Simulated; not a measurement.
**BClFH4NSi: inputs that go wrong**

3 inputs were typed for BClFH4NSi. Each is run as it stands; the log then has to tell whether the result can be used.

Program: an electronic-structure code, Gaussian basis. Level of theory: the settings change from run to run. These are calculated values, not measurements.

**1. The geometry**

The geometry comes from an earlier relaxation with PBE0-D4 in a triple-zeta def2 set; it is a stationary point, not always the lowest conformer.

SMILES `N[SiH](Cl)BF`, 9 atoms, charge 0, spin multiplicity 1.

Atoms are counted from 1 here; the program's logs count them from 0.

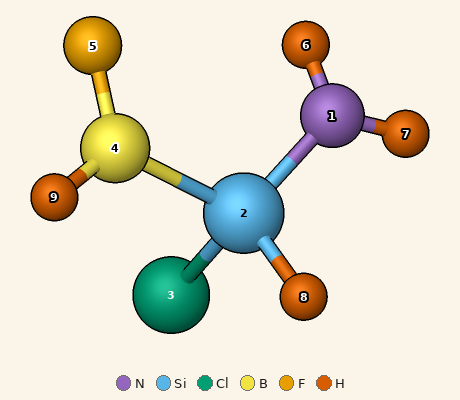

The structure; nitrogen purple, silicon blue, chlorine teal, boron yellow, fluorine amber, hydrogen orange; atoms are numbered from 1 in the order of the file.

**2. Attempt 1**

Input file in.yaml:

```yaml
crystal:
  periodic: [false, false, false]
  atoms:
    - {symbol: N, position_ang: [0.955409, 0.985322, 0.741103]}
    - {symbol: Si, position_ang: [0.439671, -0.475506, 0.036028]}
    - {symbol: Cl, position_ang: [1.242885, -0.891560, -1.848326]}
    - {symbol: B, position_ang: [-1.549939, -0.414584, -0.357558]}
    - {symbol: F, position_ang: [-2.139591, 0.764049, -0.478820]}
    - {symbol: H, position_ang: [0.592001, 1.865300, 0.411116]}
    - {symbol: H, position_ang: [1.882625, 1.088713, 1.120887]}
    - {symbol: H, position_ang: [0.904665, -1.586744, 0.898794]}
    - {symbol: H, position_ang: [-2.239225, -1.381489, -0.540225]}
basis:
  gaussian: {orbitals: cc-pVDZ}
hamiltonian: {xc: {name: PBE0}, dispersion: d4}
scf: {lower_state_search: full}
output: {forces: true}
```

Started as:

```sh
> dft run in.yaml --threads 4 --pin off --events-out ev --progress --plain --max-ram 10444MiB
```

The log of the run, cut to the lines that bear on the results:

```text
Functional definition: PBE0
  name "PBE0"
  cite "Adamo & Barone, J. Chem. Phys. 110, 6158 (1999) doi:10.1063/1.478522"
  cite "Perdew, Burke & Ernzerhof, Phys. Rev. Lett. 77, 3865 (1996) doi:10.1103/PhysRevLett.77.3865"
  parent pbe
[...]
944 factors; integrals over basis functions are off by at most 1.2e-3 eV
[...]
mean field -25339.00347138 eV, -931.1912021799 hartree, gradient 3.1e-5 eV, S^2 0.000000; 0 other end points of the search recorded, 0 dependent functions left out
[...]
reference -25339.00349838 eV, -931.1912031722 hartree; 28, 28 occupied and 70, 70 virtual orbitals, 944 factors
Total energy: -25339.17769482 eV, -931.1976047733 hartree
Atom 0 at     0.955409     0.985322     0.741103 Å, force    -0.024617     0.250598     0.347711 eV/Å
Atom 1 at     0.439671    -0.475506     0.036028 Å, force    -0.501827    -0.276326     0.108774 eV/Å
Atom 2 at     1.242885    -0.891560    -1.848326 Å, force     0.231723    -0.114167    -0.518532 eV/Å
Atom 3 at    -1.549939    -0.414584    -0.357558 Å, force     0.373173    -0.318606     0.072452 eV/Å
Atom 4 at    -2.139591     0.764049    -0.478820 Å, force    -0.245149     0.542317    -0.040313 eV/Å
Atom 5 at     0.592001     1.865300     0.411116 Å, force    -0.094023     0.268368    -0.141475 eV/Å
Atom 6 at     1.882625     1.088713     1.120887 Å, force     0.311771     0.045465     0.079074 eV/Å
Atom 7 at     0.904665    -1.586744     0.898794 Å, force     0.073142    -0.177836     0.125652 eV/Å
Atom 8 at    -2.239225    -1.381489    -0.540225 Å, force    -0.124192    -0.219813    -0.033344 eV/Å
Dipole moment:     0.045388     0.255023     0.358485 e Å
```

Run time: 3.7 s. Hardware: 4 threads of AMD EPYC, shared host.

The program accepted this input and the run converged.

**3. Attempt 2**

Input file in.yaml:

```yaml
crystal:
  periodic: [false, false, false]
  atoms:
    - {symbol: N, position_ang: [0.955409, 0.985322, 0.741103]}
    - {symbol: Si, position_ang: [0.439671, -0.475506, 0.036028]}
    - {symbol: Cl, position_ang: [1.242885, -0.891560, -1.848326]}
    - {symbol: B, position_ang: [-1.549939, -0.414584, -0.357558]}
    - {symbol: F, position_ang: [-2.139591, 0.764049, -0.478820]}
    - {symbol: H, position_ang: [0.592001, 1.865300, 0.411116]}
    - {symbol: H, position_ang: [1.882625, 1.088713, 1.120887]}
    - {symbol: H, position_ang: [0.904665, -1.586744, 0.898794]}
    - {symbol: H, position_ang: [-2.239225, -1.381489, -0.540225]}
basis:
  gaussian: {orbitals: cc-pVTZ-PP}
total_charge: -1
magnetization: {spin_polarized: true, initial_magnetization: 1}
hamiltonian: {xc: {name: HF}}
correlation: {method: ccsd_t, electrons: outside_noble_gas}
accuracy: high
```

The command is unchanged.

The log of the run:

```text
Functional definition: HF
  name "HF"
  cite "Fock, Z. Phys. 61, 126 (1930) doi:10.1007/BF01340294"
  parent pbe
  exchange = exact_x
  correlation = 0
Error: <dir> the basis set cc-pVTZ-PP has no functions for N
```

Run time: 0.05 s. Hardware: 4 threads of AMD EPYC, shared host.

**Diagnosis.** Refused before any calculation. The basis set is misnamed or doesn't suit the job. It also asks for charge -1 and multiplicity 2, another species or state than the molecule above. Fix: name an orbital basis set that the library holds for every element here, and set charge and spin to those of the species named.

**4. Attempt 3**

Input file in.yaml:

```yaml
crystal:
  periodic: [false, false, false]
  atoms:
    - {symbol: N, position_ang: [0.955409, 0.985322, 0.741103]}
    - {symbol: Si, position_ang: [0.439671, -0.475506, 0.036028]}
    - {symbol: Cl, position_ang: [1.242885, -0.891560, -1.848326]}
    - {symbol: B, position_ang: [-1.549939, -0.414584, -0.357558]}
    - {symbol: F, position_ang: [-2.139591, 0.764049, -0.478820]}
    - {symbol: H, position_ang: [0.592001, 1.865300, 0.411116]}
    - {symbol: H, position_ang: [1.882625, 1.088713, 1.120887]}
    - {symbol: Xx, position_ang: [0.904665, -1.586744, 0.898794]}
    - {symbol: H, position_ang: [-2.239225, -1.381489, -0.540225]}
basis:
  gaussian: {orbitals: def2-mTZVPP}
hamiltonian: {xc: {name: B97}}
accuracy: high
output: {forces: true}
```

The command is unchanged.

The log of the run:

```text
Error: YAML parse error: error: line 11 column 16: `Xx` is not an element symbol (H … Og, case-exact)
  --> <input>:11:16
   |
 9 |     - {symbol: H, position_ang: [0.592001, 1.865300, 0.411116]}
10 |     - {symbol: H, position_ang: [1.882625, 1.088713, 1.120887]}
11 |     - {symbol: Xx, position_ang: [0.904665, -1.586744, 0.898794]}
   |                ^ `Xx` is not an element symbol (H … Og, case-exact)
12 |     - {symbol: H, position_ang: [-2.239225, -1.381489, -0.540225]}
13 | basis:
   |
```

It took 0.05 s on 4 threads of AMD EPYC, shared host.

What is wrong: The program refused the input. An element symbol is wrong. To mend it, correct the symbol.

**5. How the tries ended**

```csv
attempt,level,ended,cause,time
1,PBE0/cc-pVDZ,converged,,3.7 s
2,CCSD(T)/cc-pVTZ-PP,refused,the basis set is misnamed or doesn't suit the job,0.05 s
3,B97/def2-mTZVPP,refused,an element symbol is wrong,0.05 s
```

In words: 1 converged, 2 refused. A refusal costs next to no computing time.
